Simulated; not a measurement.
# Simulated emission lines of MoTe₂

MoTe₂ (space group P6₃/mmc, No. 194), a = 3.518 Å and c = 13.974 Å. Calculated with the PBEsol functional (a plane-wave cutoff of 420 eV and 12 × 12 × 2 k-points); the density of states was taken on 12 × 12 × 4 k-points. Each emission line was made from the density of states around the emitting atom, broadened by 0.8 eV (Gaussian, full width), by the core hole's lifetime and by 0.08 eV more for each eV of depth, for the lifetime of the hole that is left in the band, without transition matrix elements; energies count from the valence-band top, not from the core level.

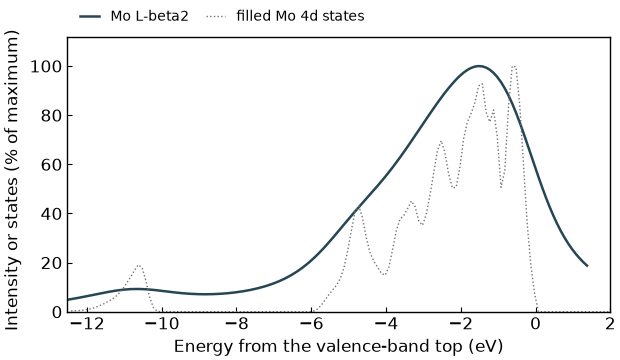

The maximum: Mo L-beta2 at −1.5 eV. Each line shows only some of the states around its own atom: Mo L-beta2 the d states of Mo.

Spin–orbit coupling is left out; with Te it would split and shift some states.

The run (SCF and DOS, PBEsol, Te2Mo, 6 atoms, k-mesh 12×12×2, cutoff 420 eV, dense mesh 12×12×4) took 17 s on 4 threads of Intel Xeon at 2.70GHz, shared host.
